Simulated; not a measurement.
## Single-point calculation of C$_{3}$H$_{4}$NO (charge −1)

- system: C$_{3}$H$_{4}$NO, charge −1
- method: RKS PBE0-D4/def2-TZVPPD

The geometry is a complex of two molecules. The geometry comes from this level: PBE0-D4/def2-TZVPD.

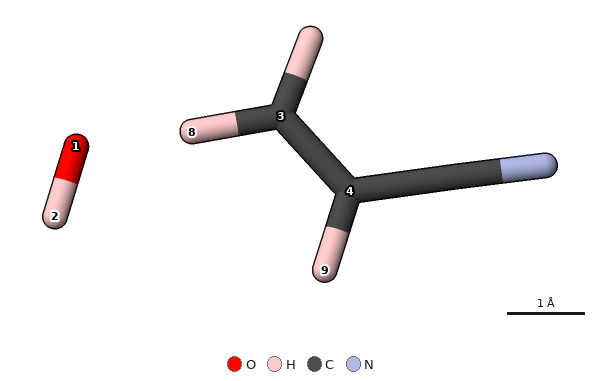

**Figure 1.** The structure (stick view, seen on its broad side; atoms are numbered from 1 in the order of the input). Bond lengths as drawn: C–C 1.34 to 1.42 Å, C–H 1.09 to 1.18 Å, C–N 1.16 Å and H–O 0.96 Å.

Input file:
```yaml
crystal:
  periodic: [false, false, false]
  atoms:
    - {symbol: O, position_ang: [0.587485, 1.192119, -2.435930]}
    - {symbol: H, position_ang: [-0.098825, 0.846844, -3.014248]}
    - {symbol: C, position_ang: [0.496672, 0.323353, 0.125625]}
    - {symbol: C, position_ang: [-0.448079, -0.503060, 0.593254]}
    - {symbol: C, position_ang: [-0.505888, -0.971340, 1.934784]}
    - {symbol: N, position_ang: [-0.565641, -1.360337, 3.022801]}
    - {symbol: H, position_ang: [1.264304, 0.650254, 0.829276]}
    - {symbol: H, position_ang: [0.510073, 0.685565, -0.994865]}
    - {symbol: H, position_ang: [-1.240301, -0.863398, -0.060695]}
basis:
  gaussian: {orbitals: "def2-TZVPPD.json"}
total_charge: -1
hamiltonian: {xc: pbe0, dispersion: d4}
output: {orbitals: {seedname: orbitals}}
```

Launched with:
```bash
dft run in.yaml --threads 4 --pin off --events-out ev --progress --plain --max-ram 9574MiB
```

The program's output:
```
Functional definition: PBE0
  name "PBE0"
  cite "Adamo & Barone, J. Chem. Phys. 110, 6158 (1999) doi:10.1063/1.478522"
  cite "Perdew, Burke & Ernzerhof, Phys. Rev. Lett. 77, 3865 (1996) doi:10.1103/PhysRevLett.77.3865"
  parent pbe
  parameter a = 0.25
  parameter kappa = 0.804
  parameter beta = 0.06672455060314922
  exchange = (1 - a)*pbe_x(kappa = kappa, mu = beta*pi^2/3) + a*exact_x
  correlation = pbe_c(beta = beta)
1121 factors; their error is unknown
mean field evaluation 1: about -6701.2517 eV, gradient 5.3e1 eV
mean field evaluation 2: about -6612.8857 eV, gradient 1.7e2 eV
mean field evaluation 4: about -6706.4519 eV, gradient 1.6e1 eV
mean field evaluation 8: about -6706.9147 eV, gradient 2.1e-1 eV
mean field evaluation 16: about -6706.9204 eV, gradient 4.8e-4 eV
mean field -6706.92038497 eV, -246.4747780336 hartree, gradient 6.8e-5 eV, S^2 0.000000; 0 other end points of the search recorded, 0 dependent functions left out
reference -6706.92042363 eV, -246.4747794543 hartree; 19, 19 occupied and 237, 237 virtual orbitals, 1121 factors
Total energy: -6707.04644577 eV, -246.4794106825 hartree
```

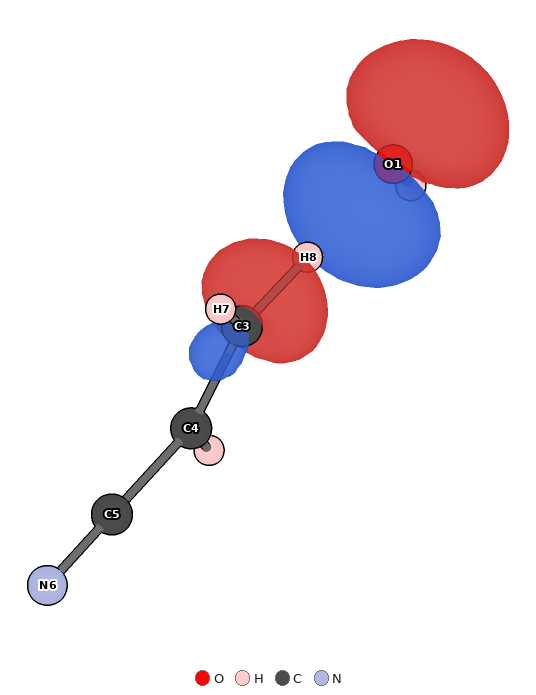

**Figure 2.** The HOMO at ±0.15 Å⁻³ᐟ² (red and blue are the two phases), seen at an oblique angle. Its energy is −0.97 eV.

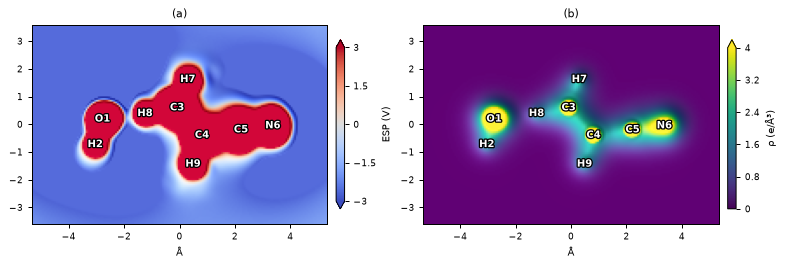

**Figure 3.** (a) electrostatic potential; (b) electron density on the molecular plane. C–C (1.34 Å): ρ is about 2.3 e/Å³ halfway. O–H (0.96 Å): ρ is about 3.6 e/Å³ halfway, with its minimum of 2.5 e/Å³ about 0.8 Å from O. C–C (1.42 Å): ρ is about 1.9 e/Å³ halfway.

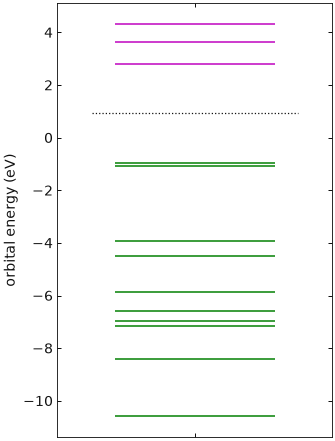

**Figure 4.** Orbital energies near the frontier; the dotted line parts filled from empty levels, and levels within 0.02 eV of each other stand side by side. Highest filled −0.97 eV, lowest empty 2.80 eV, 3.77 eV apart.

Summary:

| quantity | value |
| --- | --- |
| outcome | converged |
| total energy | −6707.0464 eV |
| mean-field energy | −6706.9204 eV |
| dispersion energy | −0.1260 eV |
| SCF solution under orbital rotations | stable |
| HOMO | −0.97 eV |
| LUMO | 2.80 eV |
| hardware | 4 threads of Arm Neoverse V1, 23 GiB of memory available, shared host |
| wall time | 2.5 s (CPU time 9.1 s) |
| peak memory | 0.49 GiB |
